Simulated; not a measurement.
# MgS: a line through a two-coordinate scan

Aim: follow the energy of MgS (F-43m, No. 216; 4 atoms in the cell) along one coordinate, equal normal strain along x, y and z, with the other held at amplitude of mode 12 (330 cm⁻¹) = −0.035 Å.

Program: an electronic-structure code. Level of theory: DFT PBE, scalar-relativistic, plane waves, PAW. These are calculated values, not measurements.

1 further run of the same task is left out (set aside as unsound or not needed).

### 1 The starting structure

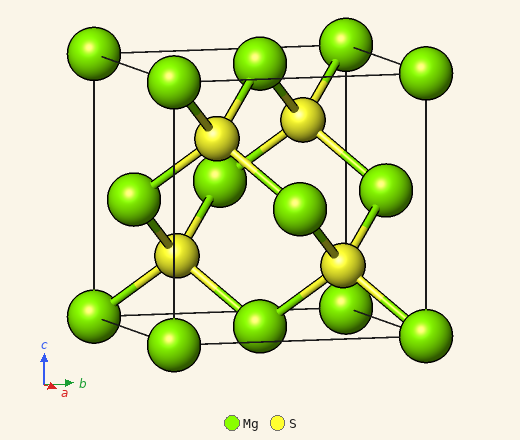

Start, viewed slightly off an axis; magnesium green, sulfur yellow. Atoms on the faces are drawn again on the opposite ones. The cell drawn here is the conventional one.

Structure file:

```xyz
2
Lattice="0.0000 2.8486 2.8486 2.8486 0.0000 2.8486 2.8486 2.8486 0.0000" Properties=species:S:1:pos:R:3 pbc="T T T"
Mg    0.0000    0.0000    0.0000
S     4.2729    4.2729    4.2729
```

It goes back to an entry of the Materials Project, which need not be the stable form.

It is the result of an earlier relaxation at this level (volume 23.11 Å³/atom; gap on the mesh: 3.37 eV).

### 2 The scan

The energy is mapped over a normal mode and a strain (zone-centre modes of the cell shown, which folds in the wave vector (0, 0, 1/2) of the primitive cell).

The axes are (1) amplitude of mode 12 (330 cm⁻¹), largest displacement in the unstrained cell: 5 values from −0.070 Å; (2) equal normal strain along x, y and z: 5 values from −2.50 %.

Nothing else is relaxed (the pattern is fixed in fractional coordinates). Energies count from the relaxed high-symmetry cell. Points are written as (first, second).

The modes come from a phonon run on the reference cell, made beforehand.

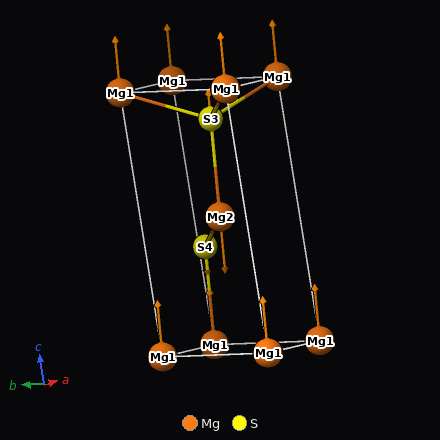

The reference structure; orange arrows give the pattern of the mode.

The patterns, per unit of each coordinate (Å):

```
atom      x1      y1      z1
 Mg1   0.577   0.577  -0.577
 Mg2  -0.577  -0.577   0.577
  S3   0.251   0.251  -0.251
  S4  -0.251  -0.251   0.251
```

### 3 Point (−0.035 Å, −2.50 %)

File input.yaml:

```yaml
crystal:
  lattice:
    - [0.0, -2.7773757579, -2.7773757579]
    - [-2.7773757579, 0.0, -2.7773757579]
    - [2.7773757579, 2.7773757579, -5.5547515158]
  atoms:
    - { symbol: Mg, position: [0.0017733441, 0.0017733441, -0.005320331] }
    - { symbol: Mg, position: [0.4982266559, 0.4982266559, 0.505320331] }
    - { symbol: S, position: [0.3757699426, 0.3757699426, 0.872690419] }
    - { symbol: S, position: [0.8742300574, 0.8742300574, 0.377309581] }
basis:
  ecutwfc: 520.0
kpoints:
  mp_grid: { grid: [9, 9, 8] }
hamiltonian:
  xc: pbe
  pseudopotentials: { kind: paw }
scf:
  occupations: { method: gaussian, width: 0.05 }
output:
  forces: true
  stress: true
  eigenvalues: true
```

The run is started by

```bash
$ dft run input.yaml --threads 1 --pin off --max-ram 2048MiB --backend cpu --events-out ev --progress --plain --runs-dir out
```

The log of the run, shortened:

```text
Warning: the atoms were moved onto the symmetric positions of the space group found under crystal.symmetry.tolerance 1.0e-5 (fractional; no operation is sought that the atoms, as they stand in a round, miss by more than twice it, and no atom is moved by as much as it), and the run uses [...]
Warning: crystal.symmetry: narrowed to the stabiliser of the k-point mesh — unitary ops 6 → 2; excluded 4 operations that carry a point of the 9×9×8 mesh (shift [0, 0, 0]) off the mesh (the run samples exactly the mesh kpoints.mp_grid names, as under crystal.symmetry.detect: false, and [...]
Warning: RAYON_NUM_THREADS=1 ignored (pool sized by the plan → 1); use --threads N
[...]
Pseudopotentials: kind: paw
Pseudopotential: Mg, paw, valence charge 10, recommended cutoff 420 eV (normal), Mg.paw
Pseudopotential: S, paw, valence charge 6, recommended cutoff 420 eV (normal), S.paw
Functional definition: PBE
[...]
Crystal: 4 atoms, lattice volume = 85.697 Å³
Basis set: ecut = 520 eV, 2297 PW (Γ), exchange–correlation on 60×60×108 points (8 copies of the dense FFT grid, shifted against one another)
Bands: 20, of which v1, the nominal top of the filled ones, is band 16 counted from 1 (15 counted from 0)
Symmetry: 2 space group operations
k-points: 185 of 648 (time reversal used)
[...]
SCF iter   1: F=—  HF=-5657.330416 eV  |F-HF|=—  |Δ(HF+E_count)|=         —  Δρ=5.77e-4  dr2=1.94e-4  ethr=1.77e-3  ⟨swp⟩=6.0  Hψ=18290  notcnv=0
[...]
SCF iter   6: F=-5657.327481 eV  HF=-5657.327481 eV  |F-HF|=4.25e-8  |Δ(HF+E_count)|=   2.43e-7  Δρ=9.55e-6  dr2=6.26e-8  ethr=3.13e-10  ⟨swp⟩=3.5  Hψ=16720  notcnv=0
[...]
SCF converged after 6 iterations
Free energy (F): -5657.327481 eV
[...]
E sigma→0 (E₀):  -5657.327481 eV
Fermi energy:    5.518137 eV
[...]
--- Forces (eV/Å), atoms counted from 1 ---
  atom   1  Mg     0.21676323     0.21676323    -0.21676241
  atom   2  Mg    -0.25284519    -0.25284519     0.25284389
  atom   3  S      0.16664008     0.16664008    -0.16664060
  atom   4  S     -0.13055366    -0.13055366     0.13055354
[...]
--- Stress (GPa, compression-positive) ---
        4.974321       0.062992      -0.062995
        0.062992       4.974321      -0.062995
       -0.062995      -0.062995       4.974322
  P = ⅓ Tr σ = 4.9743 GPa (49.743 kbar)
--- Band table (eV; the first three rows and the last of 185) ---
  k-point 0: bands = ["-70.0797", "-69.8830", "-36.8360", "-36.8351", "-36.8351", "-36.6412", "-36.6381", "-36.6381", "-7.8659", "-7.0466", "0.2988", "3.2303", "3.2303", "3.6236", "3.6666", "3.6666", "7.3692", "8.9508", "11.2982", "11.2982"]
[...]
```

Run time: 57 s. Hardware: 1 thread of Arm Neoverse N1, shared host; peak memory 0.57 GiB.

Energy on the map's scale: 115 meV.

### 4 Point (−0.035 Å, −1.25 %)

Edit input.yaml of step 3 so:

```diff
@@ -2,5 +2,5 @@
   lattice:
-    - [0.0, -2.7773757579, -2.7773757579]
-    - [-2.7773757579, 0.0, -2.7773757579]
-    - [2.7773757579, 2.7773757579, -5.5547515158]
+    - [0.0, -2.8129831394, -2.8129831394]
+    - [-2.8129831394, 0.0, -2.8129831394]
+    - [2.8129831394, 2.8129831394, -5.6259662788]
   atoms:
```

The run is started by

```bash
$ dft run input.yaml --threads 1 --pin off --max-ram 2048MiB --backend cpu --events-out ev --progress --plain --runs-dir out
```

The log of the run, shortened:

```text
Warning: the atoms were moved onto the symmetric positions of the space group found under crystal.symmetry.tolerance 1.0e-5 (fractional; no operation is sought that the atoms, as they stand in a round, miss by more than twice it, and no atom is moved by as much as it), and the run uses [...]
Warning: crystal.symmetry: narrowed to the stabiliser of the k-point mesh — unitary ops 6 → 2; excluded 4 operations that carry a point of the 9×9×8 mesh (shift [0, 0, 0]) off the mesh (the run samples exactly the mesh kpoints.mp_grid names, as under crystal.symmetry.detect: false, and [...]
Warning: RAYON_NUM_THREADS=1 ignored (pool sized by the plan → 1); use --threads N
[...]
[... 4 set-up lines as earlier in the session ...]
[...]
Crystal: 4 atoms, lattice volume = 89.035 Å³
Basis set: ecut = 520 eV, 2437 PW (Γ), exchange–correlation on 60×60×108 points (8 copies of the dense FFT grid, shifted against one another)
Bands: 20, of which v1, the nominal top of the filled ones, is band 16 counted from 1 (15 counted from 0)
[... 1 set-up line as earlier in the session ...]
k-points: 185 of 648 (time reversal used)
[...]
SCF iter   1: F=—  HF=-5657.405314 eV  |F-HF|=—  |Δ(HF+E_count)|=         —  Δρ=5.54e-4  dr2=1.59e-4  ethr=1.77e-3  ⟨swp⟩=6.1  Hψ=18388  notcnv=0
[...]
SCF iter   6: F=-5657.402670 eV  HF=-5657.402670 eV  |F-HF|=2.05e-8  |Δ(HF+E_count)|=   1.91e-7  Δρ=6.85e-6  dr2=3.62e-8  ethr=3.13e-10  ⟨swp⟩=3.4  Hψ=16762  notcnv=0
[...]
SCF converged after 6 iterations
Free energy (F): -5657.402670 eV
[...]
E sigma→0 (E₀):  -5657.402670 eV
Fermi energy:    5.090868 eV
[...]
--- Forces (eV/Å), atoms counted from 1 ---
  atom   1  Mg     0.19854878     0.19854878    -0.19855132
  atom   2  Mg    -0.23185462    -0.23185462     0.23185295
  atom   3  S      0.14673756     0.14673756    -0.14673694
  atom   4  S     -0.11343066    -0.11343066     0.11343104
[...]
--- Stress (GPa, compression-positive) ---
        2.323857       0.056702      -0.056706
        0.056702       2.323857      -0.056706
       -0.056706      -0.056706       2.323857
  P = ⅓ Tr σ = 2.3239 GPa (23.239 kbar)
--- Band table (eV; the first three rows and the last of 185) ---
  k-point 0: bands = ["-70.5235", "-70.3245", "-37.2796", "-37.2783", "-37.2783", "-37.0815", "-37.0794", "-37.0794", "-8.0646", "-7.3034", "0.1020", "2.9107", "2.9107", "3.2934", "3.3374", "3.3374", "6.8439", "8.4842", "10.9162", "10.9162"]
[...]
```

Run time: 66 s. Hardware: 1 thread of Arm Neoverse N1, shared host; peak memory 0.58 GiB.

Energy on the map's scale: 40 meV.

### 5 Grid point (−0.035 Å, 0.00 %)

Edit input.yaml of step 4 so:

```diff
@@ -2,5 +2,5 @@
   lattice:
-    - [0.0, -2.8129831394, -2.8129831394]
-    - [-2.8129831394, 0.0, -2.8129831394]
-    - [2.8129831394, 2.8129831394, -5.6259662788]
+    - [0.0, -2.8485905209, -2.8485905209]
+    - [-2.8485905209, 0.0, -2.8485905209]
+    - [2.8485905209, 2.8485905209, -5.6971810419]
   atoms:
```

The run is started by

```bash
$ dft run input.yaml --threads 1 --pin off --max-ram 2048MiB --backend cpu --events-out ev --progress --plain --runs-dir out
```

The log of the run, shortened:

```text
Warning: the atoms were moved onto the symmetric positions of the space group found under crystal.symmetry.tolerance 1.0e-5 (fractional; no operation is sought that the atoms, as they stand in a round, miss by more than twice it, and no atom is moved by as much as it), and the run uses [...]
Warning: crystal.symmetry: narrowed to the stabiliser of the k-point mesh — unitary ops 6 → 2; excluded 4 operations that carry a point of the 9×9×8 mesh (shift [0, 0, 0]) off the mesh (the run samples exactly the mesh kpoints.mp_grid names, as under crystal.symmetry.detect: false, and [...]
Warning: RAYON_NUM_THREADS=1 ignored (pool sized by the plan → 1); use --threads N
[...]
[... 4 set-up lines as earlier in the session ...]
[...]
Crystal: 4 atoms, lattice volume = 92.459 Å³
Basis set: ecut = 520 eV, 2467 PW (Γ), exchange–correlation on 60×60×108 points (8 copies of the dense FFT grid, shifted against one another)
Bands: 20, of which v1, the nominal top of the filled ones, is band 16 counted from 1 (15 counted from 0)
[... 1 set-up line as earlier in the session ...]
k-points: 185 of 648 (time reversal used)
[...]
SCF iter   1: F=—  HF=-5657.429732 eV  |F-HF|=—  |Δ(HF+E_count)|=         —  Δρ=5.19e-4  dr2=1.29e-4  ethr=1.77e-3  ⟨swp⟩=6.2  Hψ=18421  notcnv=0
[...]
SCF iter   6: F=-5657.427465 eV  HF=-5657.427465 eV  |F-HF|=1.31e-8  |Δ(HF+E_count)|=   1.74e-7  Δρ=5.77e-6  dr2=2.78e-8  ethr=3.13e-10  ⟨swp⟩=3.4  Hψ=16654  notcnv=0
[...]
SCF converged after 6 iterations
Free energy (F): -5657.427465 eV
[...]
E sigma→0 (E₀):  -5657.427465 eV
Fermi energy:    4.685173 eV
[...]
--- Forces (eV/Å), atoms counted from 1 ---
  atom   1  Mg     0.18176846     0.18176846    -0.18176870
  atom   2  Mg    -0.21248701    -0.21248701     0.21248970
  atom   3  S      0.12859098     0.12859098    -0.12858921
  atom   4  S     -0.09786902    -0.09786902     0.09786880
[...]
--- Stress (GPa, compression-positive) ---
        0.067130       0.051007      -0.051014
        0.051007       0.067130      -0.051014
       -0.051014      -0.051014       0.067130
  P = ⅓ Tr σ = 0.0671 GPa (0.671 kbar)
--- Band table (eV; the first three rows and the last of 185) ---
  k-point 0: bands = ["-70.9533", "-70.7525", "-37.7093", "-37.7076", "-37.7076", "-37.5083", "-37.5073", "-37.5072", "-8.2549", "-7.5472", "-0.0841", "2.6084", "2.6084", "2.9809", "3.0257", "3.0257", "6.3441", "8.0354", "10.5483", "10.5483"]
[...]
```

Wall time 88 s (1 thread of Arm Neoverse N1, shared host); peak memory 0.6 GiB.

On the map this point reads 15 meV.

### 6 Changing settings: preconditioner local_kerker

Edit input.yaml of step 5 so:

```diff
@@ -19,5 +19,6 @@
   occupations: { method: gaussian, width: 0.05 }
+  mixing: { preconditioner: local_kerker }
 output:
   forces: true
+  eigenvalues: true
   stress: true
-  eigenvalues: true
```

The run is started by

```bash
$ dft run input.yaml --threads 1 --pin off --max-ram 2048MiB --backend cpu --events-out ev --progress --plain --runs-dir out
```

The log of the run, shortened:

```text
Warning: the atoms were moved onto the symmetric positions of the space group found under crystal.symmetry.tolerance 1.0e-5 (fractional; no operation is sought that the atoms, as they stand in a round, miss by more than twice it, and no atom is moved by as much as it), and the run uses [...]
Warning: crystal.symmetry: narrowed to the stabiliser of the k-point mesh — unitary ops 6 → 2; excluded 4 operations that carry a point of the 9×9×8 mesh (shift [0, 0, 0]) off the mesh (the run samples exactly the mesh kpoints.mp_grid names, as under crystal.symmetry.detect: false, and [...]
Warning: RAYON_NUM_THREADS=1 ignored (pool sized by the plan → 1); use --threads N
[...]
[... 4 set-up lines as earlier in the session ...]
[...]
Crystal: 4 atoms, lattice volume = 92.459 Å³
Basis set: ecut = 520 eV, 2467 PW (Γ), exchange–correlation on 60×60×108 points (8 copies of the dense FFT grid, shifted against one another)
Bands: 20, of which v1, the nominal top of the filled ones, is band 16 counted from 1 (15 counted from 0)
[... 1 set-up line as earlier in the session ...]
k-points: 185 of 648 (time reversal used)
[...]
SCF iter   1: F=—  HF=-5657.429732 eV  |F-HF|=—  |Δ(HF+E_count)|=         —  Δρ=5.19e-4  dr2=1.29e-4  ethr=1.77e-3  ⟨swp⟩=6.2  Hψ=18421  notcnv=0
[...]
SCF iter   6: F=-5657.427465 eV  HF=-5657.427465 eV  |F-HF|=7.66e-8  |Δ(HF+E_count)|=   2.61e-7  Δρ=1.07e-5  dr2=8.05e-8  ethr=3.13e-10  ⟨swp⟩=2.8  Hψ=16306  notcnv=0
[...]
SCF converged after 6 iterations
Free energy (F): -5657.427465 eV
[...]
E sigma→0 (E₀):  -5657.427465 eV
Fermi energy:    4.685140 eV
[...]
--- Forces (eV/Å), atoms counted from 1 ---
  atom   1  Mg     0.18178021     0.18178021    -0.18178103
  atom   2  Mg    -0.21250025    -0.21250025     0.21250270
  atom   3  S      0.12860371     0.12860371    -0.12860086
  atom   4  S     -0.09788237    -0.09788237     0.09788192
[...]
--- Stress (GPa, compression-positive) ---
        0.067083       0.051010      -0.051021
        0.051010       0.067083      -0.051021
       -0.051021      -0.051021       0.067084
  P = ⅓ Tr σ = 0.0671 GPa (0.671 kbar)
--- Band table (eV; the first three rows and the last of 185) ---
  k-point 0: bands = ["-70.9535", "-70.7526", "-37.7095", "-37.7078", "-37.7078", "-37.5085", "-37.5074", "-37.5074", "-8.2550", "-7.5472", "-0.0841", "2.6083", "2.6083", "2.9809", "3.0257", "3.0257", "6.3441", "8.0354", "10.5483", "10.5483"]
[...]
```

Run time: 67 s. Hardware: 1 thread of Arm Neoverse N1, shared host; peak memory 0.59 GiB.

```
    run     ending  energy change  pressure (GPa)  gap (eV)  force (eV/Å)  cycles  time
 step 5  converged              0             0.1      3.32          0.37       6  88 s
variant  converged   0.0 meV/atom             0.1      3.32          0.37       6  67 s
```

Energy and cycle count are those of the reference, so the change (mixing) left the result and the number of cycles as they were.

### 7 The run at (−0.035 Å, 1.25 %)

Edit input.yaml of step 5 so:

```diff
@@ -2,5 +2,5 @@
   lattice:
-    - [0.0, -2.8485905209, -2.8485905209]
-    - [-2.8485905209, 0.0, -2.8485905209]
-    - [2.8485905209, 2.8485905209, -5.6971810419]
+    - [0.0, -2.8841979024, -2.8841979024]
+    - [-2.8841979024, 0.0, -2.8841979024]
+    - [2.8841979024, 2.8841979024, -5.7683958049]
   atoms:
```

The run is started by

```bash
$ dft run input.yaml --threads 1 --pin off --max-ram 2048MiB --backend cpu --events-out ev --progress --plain --runs-dir out
```

The log of the run, shortened:

```text
Warning: the atoms were moved onto the symmetric positions of the space group found under crystal.symmetry.tolerance 1.0e-5 (fractional; no operation is sought that the atoms, as they stand in a round, miss by more than twice it, and no atom is moved by as much as it), and the run uses [...]
Warning: crystal.symmetry: narrowed to the stabiliser of the k-point mesh — unitary ops 6 → 2; excluded 4 operations that carry a point of the 9×9×8 mesh (shift [0, 0, 0]) off the mesh (the run samples exactly the mesh kpoints.mp_grid names, as under crystal.symmetry.detect: false, and [...]
Warning: RAYON_NUM_THREADS=1 ignored (pool sized by the plan → 1); use --threads N
[...]
[... 4 set-up lines as earlier in the session ...]
[...]
Crystal: 4 atoms, lattice volume = 95.970 Å³
Basis set: ecut = 520 eV, 2599 PW (Γ), exchange–correlation on 64×64×108 points (8 copies of the dense FFT grid, shifted against one another)
Bands: 20, of which v1, the nominal top of the filled ones, is band 16 counted from 1 (15 counted from 0)
[... 1 set-up line as earlier in the session ...]
k-points: 185 of 648 (time reversal used)
[...]
SCF iter   1: F=—  HF=-5657.409289 eV  |F-HF|=—  |Δ(HF+E_count)|=         —  Δρ=4.95e-4  dr2=1.13e-4  ethr=1.77e-3  ⟨swp⟩=6.2  Hψ=18396  notcnv=0
[...]
SCF iter   6: F=-5657.407295 eV  HF=-5657.407295 eV  |F-HF|=7.73e-11  |Δ(HF+E_count)|=   1.67e-7  Δρ=4.18e-6  dr2=1.24e-8  ethr=3.13e-10  ⟨swp⟩=3.3  Hψ=16646  notcnv=0
[...]
SCF converged after 6 iterations
Free energy (F): -5657.407295 eV
[...]
E sigma→0 (E₀):  -5657.407295 eV
Fermi energy:    4.299808 eV
[...]
--- Forces (eV/Å), atoms counted from 1 ---
  atom   1  Mg     0.16631172     0.16631172    -0.16631222
  atom   2  Mg    -0.19462946    -0.19462946     0.19462820
  atom   3  S      0.11205563     0.11205563    -0.11205470
  atom   4  S     -0.08373559    -0.08373559     0.08373633
[...]
--- Stress (GPa, compression-positive) ---
       -1.846955       0.045869      -0.045875
        0.045869      -1.846955      -0.045875
       -0.045875      -0.045875      -1.846958
  P = ⅓ Tr σ = -1.8470 GPa (-18.470 kbar)
--- Band table (eV; the first three rows and the last of 185) ---
  k-point 0: bands = ["-71.3697", "-71.1671", "-38.1256", "-38.1236", "-38.1236", "-37.9221", "-37.9218", "-37.9218", "-8.4373", "-7.7786", "-0.2603", "2.3224", "2.3224", "2.6850", "2.7306", "2.7306", "5.8684", "7.6034", "10.1935", "10.1935"]
[...]
```

Run time: 70 s. Hardware: 1 thread of Arm Neoverse N1, shared host; peak memory 0.61 GiB.

That is 35 meV from the zero.

### 8 Grid point (−0.035 Å, 2.50 %)

Edit input.yaml of step 7 so:

```diff
@@ -2,5 +2,5 @@
   lattice:
-    - [0.0, -2.8841979024, -2.8841979024]
-    - [-2.8841979024, 0.0, -2.8841979024]
-    - [2.8841979024, 2.8841979024, -5.7683958049]
+    - [0.0, -2.9198052839, -2.9198052839]
+    - [-2.9198052839, 0.0, -2.9198052839]
+    - [2.9198052839, 2.9198052839, -5.8396105679]
   atoms:
```

The run is started by

```bash
$ dft run input.yaml --threads 1 --pin off --max-ram 2048MiB --backend cpu --events-out ev --progress --plain --runs-dir out
```

The log of the run, shortened:

```text
Warning: the atoms were moved onto the symmetric positions of the space group found under crystal.symmetry.tolerance 1.0e-5 (fractional; no operation is sought that the atoms, as they stand in a round, miss by more than twice it, and no atom is moved by as much as it), and the run uses [...]
Warning: crystal.symmetry: narrowed to the stabiliser of the k-point mesh — unitary ops 6 → 2; excluded 4 operations that carry a point of the 9×9×8 mesh (shift [0, 0, 0]) off the mesh (the run samples exactly the mesh kpoints.mp_grid names, as under crystal.symmetry.detect: false, and [...]
Warning: RAYON_NUM_THREADS=1 ignored (pool sized by the plan → 1); use --threads N
[...]
[... 4 set-up lines as earlier in the session ...]
[...]
Crystal: 4 atoms, lattice volume = 99.568 Å³
Basis set: ecut = 520 eV, 2713 PW (Γ), exchange–correlation on 64×64×108 points (8 copies of the dense FFT grid, shifted against one another)
Bands: 20, of which v1, the nominal top of the filled ones, is band 16 counted from 1 (15 counted from 0)
[... 1 set-up line as earlier in the session ...]
k-points: 185 of 648 (time reversal used)
[...]
SCF iter   1: F=—  HF=-5657.348801 eV  |F-HF|=—  |Δ(HF+E_count)|=         —  Δρ=4.71e-4  dr2=1.22e-4  ethr=1.77e-3  ⟨swp⟩=6.2  Hψ=18452  notcnv=0
[...]
SCF iter   6: F=-5657.347070 eV  HF=-5657.347070 eV  |F-HF|=4.61e-8  |Δ(HF+E_count)|=   2.48e-8  Δρ=8.72e-6  dr2=6.12e-8  ethr=3.13e-10  ⟨swp⟩=5.2  Hψ=15341  notcnv=0
[...]
SCF converged after 6 iterations
Free energy (F): -5657.347070 eV
[...]
E sigma→0 (E₀):  -5657.347070 eV
Fermi energy:    3.933502 eV
[...]
--- Forces (eV/Å), atoms counted from 1 ---
  atom   1  Mg     0.15205242     0.15205242    -0.15205147
  atom   2  Mg    -0.17814031    -0.17814031     0.17814028
  atom   3  S      0.09697843     0.09697843    -0.09697948
  atom   4  S     -0.07089012    -0.07089012     0.07088984
[...]
--- Stress (GPa, compression-positive) ---
       -3.462952       0.041232      -0.041226
        0.041232      -3.462952      -0.041226
       -0.041226      -0.041226      -3.462946
  P = ⅓ Tr σ = -3.4630 GPa (-34.630 kbar)
--- Band table (eV; the first three rows and the last of 185) ---
  k-point 0: bands = ["-71.7731", "-71.5691", "-38.5289", "-38.5266", "-38.5266", "-38.3238", "-38.3238", "-38.3233", "-8.6125", "-7.9988", "-0.4273", "2.0515", "2.0515", "2.4045", "2.4509", "2.4509", "5.4156", "7.1873", "9.8510", "9.8510"]
[...]
```

Wall time 72 s (1 thread of Arm Neoverse N1, shared host); peak memory 0.62 GiB.

That is 95 meV from the zero.

(Continued in part 2 of 2.)
